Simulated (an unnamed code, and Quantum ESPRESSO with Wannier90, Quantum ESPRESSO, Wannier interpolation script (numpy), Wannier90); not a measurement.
**Do two codes agree on the Hall response of FeCo?**

Aim: run one cell of FeCo through two programs and see how far the Hall conductivities agree.

Method: PBE, plane waves, spinors with spin–orbit coupling; Wannier interpolation, in the unnamed code, and Quantum ESPRESSO with Wannier90.

### Step 1. Starting point

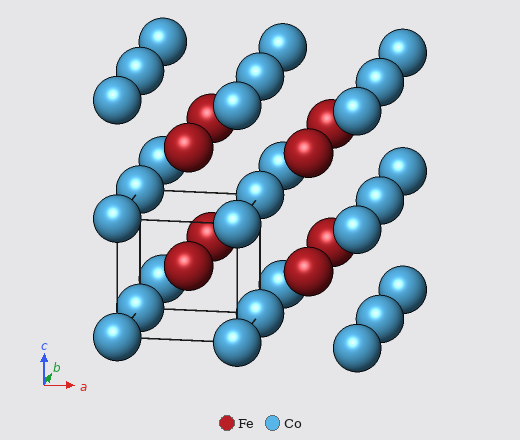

Start, viewed slightly off an axis; iron red, cobalt blue. 2×2×2 cells are drawn. Some periodic images of atoms are drawn too.

The cell is taken from the Crystallography Open Database. 

### Step 2. The state with spin–orbit coupling, the unnamed code

Without spin–orbit coupling the anomalous Hall conductivity of a collinear magnet vanishes, so the run uses two-component states. It also sets the energy scale for the windows of the Wannier step. With the coupling on, the direction of the moments lowers the symmetry and decides which components may be finite. A path through the zone is solved too, as a test for the model.

Starting order: parallel moments, majority spin along (0.58, 0.58, 0.58).

File input.yaml:

```yaml
crystal:
  lattice:
    - [2.857, 0.0, 0.0]
    - [0.0, 2.857, 0.0]
    - [0.0, 0.0, 2.857]
  atoms:
    - { symbol: Fe, position: [0.5, 0.5, 0.5], spin: 2.8, spin_axis: [0.57735027, 0.57735027, 0.57735027] }
    - { symbol: Co, position: [0.0, 0.0, 0.0], spin: 1.8, spin_axis: [0.57735027, 0.57735027, 0.57735027] }
kpoints:
  mp_grid: { grid: [7, 7, 7] }
  band_path:
    path:
      - [0.0, 0.0, 0.0]
      - [0.0, 0.5, 0.0]
      - [0.5, 0.5, 0.0]
      - [0.0, 0.0, 0.0]
      - [0.5, 0.5, 0.5]
      - [0.0, 0.5, 0.0]
    npoints: 15
scf:
  occupations: { method: fermi_dirac, width: 0.05 }
  n_extra_bands: 21
  max_iter: 120
  lower_state_search: "off"
hamiltonian:
  xc: pbe
  pseudopotentials: { kind: nc_fr }
magnetization:
  noncollinear: true
  spin_orbit: true
basis:
  ecutwfc: 1040.0
output:
  write_bands: true
  eigenvalues: true
checkpoint:
  write: ck
```

Run with:

```console
dft run input.yaml --threads 8 --pin off --max-ram 16384MiB --backend cpu --events-out ev --progress --plain --runs-dir out
```

Numbers of over 12 decimals in the logs are rounded to 6 here.

The log of the run:

```text
Warning: basis.ecutwfc = 1040 eV is below the records' recommended 1306.14654 eV, and the density's cutoff is lower with it unless basis.ecutrho_ratio is high enough to keep the records' density cutoff: compare with a run at a higher cutoff
scf.n_extra_bands = 21 over 33 filled bands (N_el = 33.0): the run solves 54 bands
Engine: dft, aarch64-unknown-linux-gnu
Pseudopotentials: kind: nc_fr
[...]
k-point 0: bands = [... 29 lower, 17.2846, 17.3092, 17.3537, 17.3900, 19.2345, 19.2345, 19.9302, 19.9679, ... 17 higher]
  k-point 1: bands = [... 29 lower, 17.2173, 17.2301, 17.2674, 17.3733, 19.0208, 19.3127, 19.5474, 19.5909, ... 17 higher]
  k-point 2: bands = [... 29 lower, 16.9306, 17.1996, 17.2383, 17.6493, 18.4154, 18.7869, 18.8291, 19.4828, ... 17 higher]
  k-point 43: bands = [... 29 lower, 16.3934, 16.4374, 16.4446, 19.0246, 19.0260, 19.9048, 19.9060, 22.7021, ... 17 higher]
[key lines of the parts left out:]
SCF converged after 16 iterations
Magnetization: |M| = 4.5521 μB,  M = (+2.6282, +2.6282, +2.6282) μB
Free energy (F): -7574.040079 eV
Fermi energy:    18.413922 eV
```

The job ended after 15 s (8 threads of Arm Neoverse V2, shared host; peak memory 0.84 GiB; 1.9 min of CPU time).

Read from the output:

```
Fermi energy  : 18.41 eV
magnetization : 4.552 μB
```

The run ends ferromagnetic, in the typed pattern.

The cutoff lies under the one recommended for these potentials, to save time; total energies need not be converged at it.

### Step 3. Wannier functions

The dense sums are done on a tight-binding model made from this coarse mesh. The frozen window covers the Fermi energy, where the model has to be best; the outer window reaches high to give the trial orbitals states to project on.

Trial orbitals: Fe 4s, Fe 4p, Fe 3d, Co 4s, Co 4p and Co 3d (36 spinor functions). The windows are counted from the Fermi energy of the run before: outer to 48.0 eV above it, frozen to 3.0 eV.

input.yaml, the sections that differ from step 2:

```yaml
kpoints:
  mp_grid: { grid: [7, 7, 7] }
checkpoint:
  read: ck
  post_process_only: true
output:
  wannier:
    kmesh: [5, 5, 5]
    projections:
      - { species: Fe, l: s, shell: 4 }
      - { species: Fe, l: p, shell: 4 }
      - { species: Fe, l: d, shell: 3 }
      - { species: Co, l: s, shell: 4 }
      - { species: Co, l: p, shell: 4 }
      - { species: Co, l: d, shell: 3 }
    seedname: w
    disentanglement:
      window: [9.17, 66.41]
      frozen_window: [9.17, 21.41]
      conv_tol: 1.0e-07
      mix: 1.0
    minimise: true
    stability_check: false
    conv_tol: 1.0e-05
    max_iter: 1500
    write_tb: true
    ahc: { kmesh: [15, 15, 15], sigma_tolerance_s_per_cm: 25.0 }
# crystal, scf, hamiltonian, magnetization, basis: as in step 2
```

The log of the run:

```text
[...]
Fe: the file doesn't list 4p, so it is added from the neutral free atom
Co: the file doesn't list 4p, so it is added from the neutral free atom
[...]
Crystal: 2 atoms, lattice volume = 23.320 Å³
Basis set: ecut = 1040 eV, 1791 PW (Γ)
Bands: 54, of which v1, the nominal top of the filled ones, is band 33 counted from 1 (32 counted from 0)
Symmetry: 6 space group operations + 6 with time reversal
[...]
k-point 1: bands = [... 29 lower, 17.2173, 17.2301, 17.2674, 17.3733, 19.0208, 19.3127, 19.5474, 19.5909, ... 17 higher]
  k-point 2: bands = [... 29 lower, 16.9306, 17.1996, 17.2383, 17.6493, 18.4154, 18.7869, 18.8291, 19.4828, ... 17 higher]
  k-point 43: bands = [... 29 lower, 16.3934, 16.4374, 16.4446, 19.0246, 19.0260, 19.9048, 19.9060, 22.7021, ... 17 higher]
Wannier search: line search 1 of at most 1500: gauge-dependent spread (as the search counts it) 14.1030773 Å², largest recent change 3.5e0 Å² against conv_tol 1.0e-5 Å², 0 stops escaped
[key lines of the parts left out:]
Magnetization: |M| = 4.5521 μB,  M = (+2.6282, +2.6282, +2.6282) μB
Free energy (F): -7574.040079 eV
Fermi energy:    18.413922 eV
```

Run time: 40 s. Hardware: 8 threads; peak memory 1.4 GiB; 4.6 min of CPU time.

Numbers from this step:

```yaml
gauge_invariant_spread: 20.03 Å²
total_spread: 32.44 Å²
line_searches_of_the_spread: 19
subspace_iterations: 45
```

The run warns that some states missed the solver's threshold; the test on the path below shows whether that reached the model.

### Step 4. Berry-phase sums

Now the model is summed over the zone. Several meshes show the convergence; the finer ones use the symmetry of the state to skip equivalent points.

A script picks the subspace from the projections, lowers the spread by a short descent, and takes spin and orbital operators from the orthonormalised projections. Pairs of states closer than 0.02 eV are damped in the spin and orbital sums (the key broadening serves the optics alone). Meshes are rounded to multiples of the Wannier mesh, and the results are averaged over the point group, which imposes its zeros and equalities. The tops of the windows are set anew from the energies on the Wannier mesh. Vectors are given as (σ_yz, σ_zx, σ_xy). The axis is that of the majority spin, which the programs print as a positive magnetization (up less down electrons); the magnetic moment of electrons points against their spin, so papers that count along it give the other sign.

File berry.in:

```
seed = w
model = projections
fermi_energy = 18.41392
temperature = 300
threads = 8
electrons = 17
moments = 1.586 1.586 1.586  1.032 1.032 1.032
meshes = 35 35 35  75 75 75  110 110 110
reduce_mesh = true
outer_window = 9.17 66.16
frozen_window = 9.17 21.41
subspace_iterations = 15
spread_steps = 150
start = atomic
broadening = 0.05
plane = -0.5 -0.0 -0.5  1 0 0  0 0 1
plane_points = 61
node_window = 0.2
node_mesh = 14
tight_binding_limit = true
bands_file = bands.tsv
path = 0 0 0  0 0.5 0  0.5 0.5 0  0 0 0  0.5 0.5 0.5  0 0.5 0
check_window = 1.5
```

Run with:

```console
python berry.py berry.in
```

The log of the run:

```text
Wannier interpolation of Berry-phase quantities

 bands 88, functions 36, k-points 125 (5 5 5), neighbours 6
 states in the outer window: 64 to 71; frozen: 20 to 24
 subspace: Omega_I = 20.1129 A^2 after 15 iterations; least singular value of the projections 7.36e-02; spread descent 46 steps; share on the trial orbitals 0.9892
 total spread 32.7271 A^2
   n      centre (A)                     spread (A^2)
   1    1.4285    1.4285    1.4285     1.3157
   2    1.4285    1.4285    1.4285     1.3165
   3    1.4285    1.4285    1.4285     1.5025
   4    1.4285    1.4285    1.4285     1.5372
   5    1.4285    1.4285    1.4285     1.5025
   6    1.4285    1.4285    1.4285     1.5373
[...]
sums are averaged over 12 operations of the point group (6 with time reversal)
 Fermi level of the model for 17 electrons at 300 K: 18.4199 eV (+6 meV from the typed one)

 bands on the path within 1.5 eV of the Fermi level: miss against the run's own, r.m.s. 5.4 meV, largest 37 meV (1188 levels)
 model ready after 21 s

 anomalous Hall conductivity at the Fermi level (S/cm)
   mesh            T = 0: yz          zx          xy    |  T: yz          zx          xy       seconds   points summed
   35   35   35       -127.8      -127.8      -127.8  |      -129.5      -129.5      -129.5      15.1     42875
   75   75   75       -146.4      -146.4      -146.4  |      -136.1      -136.1      -136.1      14.9     43000
  110  110  110       -141.8      -141.8      -141.8  |      -144.1      -144.1      -144.1      43.8    128000
 mesh 35 35 35: spin Hall z:xy x:yz y:zx     435.0     435.0     435.0; orbital    2068.9    2068.9    2068.9; Nernst  -0.103  -0.103  -0.103
 mesh 75 75 75: spin Hall z:xy x:yz y:zx     374.9     374.9     374.9; orbital    2055.3    2055.3    2055.3; Nernst  -0.148  -0.148  -0.148
 mesh 110 110 110: spin Hall z:xy x:yz y:zx     416.0     416.0     416.0; orbital    2068.1    2068.1    2068.1; Nernst  -0.148  -0.148  -0.148
 without the off-diagonal position elements, mesh 75 75 75, at T:      -133.7      -133.7      -133.7
 largest part removed by the averaging on the shifted mesh 35 35 35 (noise of model and mesh): ahc 12, shc 61, ohc 41

 at the Fermi level, T = 300 K: states below 17.000, density of states 1.273 /eV a cell
 anomalous Nernst conductivity yz zx xy (A/(m K)):    -0.148    -0.148    -0.148
 plasma energies xx yy zz (eV):    6.288    6.288    6.288
 spin moment of the model (muB):    2.670    2.670    2.670
 orbital moment about the atoms (muB):   0.0812   0.0812   0.0812
 spin Hall conductivity ((hbar/e) S/cm); rows current, columns field
   x         0.0     -189.1      189.1
           226.4       28.9      416.0
          -226.4     -416.0      -28.9
   y       -28.9     -226.4     -416.0
           189.1        0.0     -189.1
           416.0      226.4       28.9
   z        28.9      416.0      226.4
          -416.0      -28.9     -226.4
          -189.1      189.1        0.0
 orbital (atom-centred) Hall conductivity ((hbar/e) S/cm); rows current, columns field
   x         0.0       -4.1        4.1
            -3.8        0.2     2068.1
             3.8    -2068.1       -0.2
   y        -0.2        3.8    -2068.1
             4.1        0.0       -4.1
          2068.1       -3.8        0.2
   z         0.2     2068.1       -3.8
         -2068.1       -0.2        3.8
            -4.1        4.1        0.0
[...]
curvature map on 61 x 61 points: largest |Omega| x y z (A^2)       47.7        6.0       47.9

 touching points of neighbouring bands within 0.2 eV: 12 found (6 s; the search isn't exhaustive)
    k (fractional)              lower band  E-EF (eV)  Chern number
  -0.1039  -0.3094   0.0000       19       0.195 line or unresolved
  -0.3094  -0.1039   0.0000       19       0.195 line or unresolved
  -0.3094   0.0000  -0.1039       19       0.195 line or unresolved
   0.0000  -0.3094  -0.1039       19       0.195 line or unresolved
   0.0000  -0.1039  -0.3094       19       0.195 line or unresolved
  -0.1039   0.0000  -0.3094       19       0.195 line or unresolved
   0.0624   0.0624   0.3582       19       0.107 line or unresolved
   0.0624   0.3582   0.0624       19       0.107 line or unresolved
   0.3582   0.0624   0.0624       19       0.107 line or unresolved
  -0.0092   0.0097   0.4434       20      -0.183       +1
   0.4434  -0.0092   0.0097       20      -0.183       +1
  -0.0092   0.4434   0.0097       20      -0.183       +1

 done after 116 s
```

It took 1.9 min on 8 threads; peak memory 0.59 GiB.

The model follows the run's bands within 1.5 eV of the Fermi energy to 5.4 meV r.m.s. and 37 meV at worst, inside the 50 and 400 meV that were set as limits.

On the meshes from coarse to fine the Hall conductivity along the spin axis at 300 K reads -224, -236 and -250 S/cm. The last step changes it by about 6 %, in the same direction as the step before and not much less, so it is still drifting.

T = 300 K, mesh [110, 110, 110]. The anomalous Hall conductivity, yz = zx = xy by shift of the Fermi energy, zero at the neutral filling:

```
shift of the Fermi energy (eV)  anomalous Hall conductivity, yz = zx = xy (S/cm)
                          -1.4                                              7.90
                          -1.2                                              -359
                          -1.0                                              -283
                          -0.8                                              -148
                          -0.6                                             -85.9
                          -0.4                                             -81.5
                          -0.2                                              -154
                           0.0                                              -144
                           0.2                                              29.1
                           0.4                                              -357
                           0.6                                              -316
                           0.8                                             -17.7
                           1.0                                              24.2
                           1.2                                              -123
                           1.4                                             -21.3
```

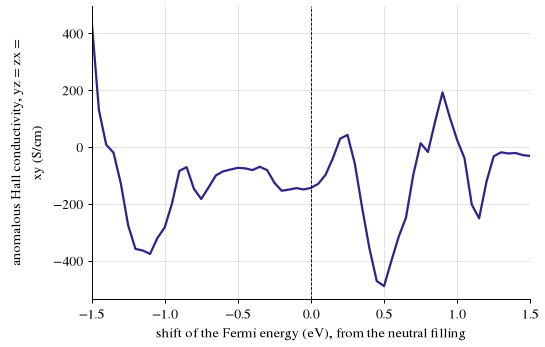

Anomalous Hall conductivity, yz = zx = xy, plotted against shift of the Fermi energy.

### Step 5. SCF on spinors, Quantum ESPRESSO

The second program starts from the same cell and the same pattern of moments (typed as fractions of the valence charge, somewhat larger).

Starting order: parallel moments, majority spin along (0.58, 0.58, 0.58).

File scf.in:

```
&control
  calculation = 'scf', prefix = 'w', outdir = './tmp', pseudo_dir = './pseudo'
/
&system
  ibrav = 0, nat = 2, ntyp = 2
  ecutwfc = 82
  occupations = 'smearing', smearing = 'fd', degauss = 0.003675
  nbnd = 55
  noncolin = .true., lspinorb = .true.
  starting_magnetization(1) = 0.262, angle1(1) = 54.7356, angle2(1) = 45.0000
  starting_magnetization(2) = 0.159, angle1(2) = 54.7356, angle2(2) = 45.0000
/
&electrons
  conv_thr = 1e-09, mixing_beta = 0.4, mixing_mode = 'plain', electron_maxstep = 100
/
CELL_PARAMETERS angstrom
 2.85700000 0.00000000 0.00000000
 0.00000000 2.85700000 0.00000000
 0.00000000 0.00000000 2.85700000
ATOMIC_SPECIES
 Fe 1.0 Fe.upf
 Co 1.0 Co.upf
ATOMIC_POSITIONS crystal
 Fe 0.50000000 0.50000000 0.50000000
 Co 0.00000000 0.00000000 0.00000000
K_POINTS automatic
 7 7 7 0 0 0
```

Run with:

```console
OMP_NUM_THREADS=1 mpirun -n 8 pw.x -nk 8 -in scf.in > scf.out
```

The log of the run:

```text
[excerpt: banner, timings and solver notes left out]
Program PWSCF v.7.5 starts
     bravais-lattice index     =            0
     lattice parameter (alat)  =       5.3989  a.u.
     unit-cell volume          =     157.3719 (a.u.)^3
     number of atoms/cell      =            2
     number of atomic types    =            2
     number of electrons       =        33.00
     number of Kohn-Sham states=           55
[...]
Called by *egterg:
     Called by h_psi:
     General routines
     Parallel routines
=------------------------------------------------------------------------------=
   JOB DONE.
=------------------------------------------------------------------------------=
=------------------------------------------------------------------------------=
   JOB DONE.
=------------------------------------------------------------------------------=
[key lines of the parts left out:]
total magnetization       =     2.63     2.63     2.63 Bohr mag/cell
!    total energy              =    -556.69030471 Ry
the Fermi energy is    18.4146 ev
convergence has been achieved in  12 iterations
```

Hardware: 8 MPI ranks.

This step gave:

```
Fermi energy           : 18.41 eV
magnetization          : 2.63, 2.63, 2.63 μB
absolute magnetization : 4.89 μB
```

The run ends ferromagnetic, in the typed pattern.

### Step 6. Non-self-consistent run

This interface needs every point of a uniform mesh, without symmetry, and many empty states for the outer window.

File nscf.in:

```
&control
  calculation = 'nscf', prefix = 'w', outdir = './tmp', pseudo_dir = './pseudo', verbosity = 'low'
/
&system
  ibrav = 0, nat = 2, ntyp = 2
  ecutwfc = 82
  occupations = 'smearing', smearing = 'fd', degauss = 0.003675
  nbnd = 90
  noncolin = .true., lspinorb = .true.
  starting_magnetization(1) = 0.262, angle1(1) = 54.7356, angle2(1) = 45.0000
  starting_magnetization(2) = 0.159, angle1(2) = 54.7356, angle2(2) = 45.0000
  nosym = .true., noinv = .true.
/
&electrons
  conv_thr = 1e-09, mixing_beta = 0.4, mixing_mode = 'plain', electron_maxstep = 100, diago_full_acc = .true.
/
CELL_PARAMETERS angstrom
 2.85700000 0.00000000 0.00000000
 0.00000000 2.85700000 0.00000000
 0.00000000 0.00000000 2.85700000
ATOMIC_SPECIES
 Fe 1.0 Fe.upf
 Co 1.0 Co.upf
ATOMIC_POSITIONS crystal
 Fe 0.50000000 0.50000000 0.50000000
 Co 0.00000000 0.00000000 0.00000000
K_POINTS crystal
125
 0.0000000000 0.0000000000 0.0000000000 0.00800000
 0.0000000000 0.0000000000 0.2000000000 0.00800000
 0.0000000000 0.0000000000 0.4000000000 0.00800000
 ... (the rest of the uniform mesh)
```

Run with:

```console
OMP_NUM_THREADS=1 mpirun -n 8 pw.x -nk 8 -in nscf.in > nscf.out
```

The log of the run:

```text
[excerpt: banner, timings and solver notes left out]
[banner, memory and clock lines left out]
     bravais-lattice index     =            0
     lattice parameter (alat)  =       5.3989  a.u.
     unit-cell volume          =     157.3719 (a.u.)^3
     number of atoms/cell      =            2
     number of atomic types    =            2
     number of electrons       =        33.00
     number of Kohn-Sham states=           90
     kinetic-energy cutoff     =      82.0000  Ry
     charge density cutoff     =     328.0000  Ry
[...]
new r_m :   0.3572 (alat units)  1.9287 (a.u.) for type    2
     The potential is recalculated from file :
     ./tmp/w.save/charge-density
     Starting wfcs are   40 randomized atomic wfcs +   50 random wfcs
     Band Structure Calculation
     End of band structure calculation
     Number of k-points >= 100: set verbosity='high' to print the bands.
     the Fermi energy is    18.4035 ev
     (compare with:    18.4146 eV, computed in scf)
     XML data file, pseudopotentials, collected wavefunctions
```

Hardware: 8 MPI ranks.

### Step 7. The interface to Wannier90

Overlaps between neighbouring points give spreads and the position operator; the spin matrices serve the spin current.

File pw2wan.in:

```
&inputpp
  outdir = './tmp', prefix = 'w', seedname = 'w'
  write_mmn = .true., write_amn = .true., write_spn = .true., spn_formatted = .true.
/
```

Run with:

```console
OMP_NUM_THREADS=1 mpirun -n 8 pw2wannier90.x -in pw2wan.in > pw2wannier90.out
```

The log of the run:

```text
[excerpt: banner, timings and solver notes left out]
[banner, memory and clock lines left out]
     Reading nscf_save data
     ./tmp/w.save/
     IMPORTANT: XC functional enforced from input :
     Exchange-correlation= PBE
                           (   1   4   3   4   0   0   0)
     Any further DFT definition will be discarded
     Please, verify this is what you really want
     Reading collected, re-writing distributed wavefunctions
      Spin CASE ( non-collinear )
  Wannier mode is: standalone
  -----------------
  *** Reading nnkp
  -----------------
[...]
0.500000    0.500000    0.500000  1  1  1    1.000000
[... cut ...]
  *** Compute  A projections
  Number of local k points =      125
  AMN calculated
  ---------------
  *** Compute  M
  ---------------
  Number of local k points =      125
  MMN calculated
  ------------------
  *** Compute  Spin
  ------------------
  Number of local k points =      125
  SPIN calculated
  *** Orbital terms are not computed
  *** SHC terms are not computed
  ----------------
  *** Write bands
  ----------------
  *** Plot info is not printed
  *** Parity info is not printed
  ------------
  *** Stop pp
  ------------
     Internal routines:
     Internal routines:
```

Hardware: 8 MPI ranks.

(Part 1 of 2 ends here.)

[Logs and program files are shortened in this print: banners, set-up blocks, solver, clock and traceback lines can be left out without a mark of their own.]

[Logs are printed without paths, hosts, clocks, repeated set-up lines and the standing remarks that a program may print on its own settings, such as how far it seeks lower states.]

[Hosts, paths, dates, database ids (printed as entryN), source tags and the programs' standing remarks are cut or masked in the printed files.]

[Where a cell is said to come from a database of computed structures, the database is the Materials Project.]

[Lattice constants of own cells that a recipe calls measured were typed without a cited source.]
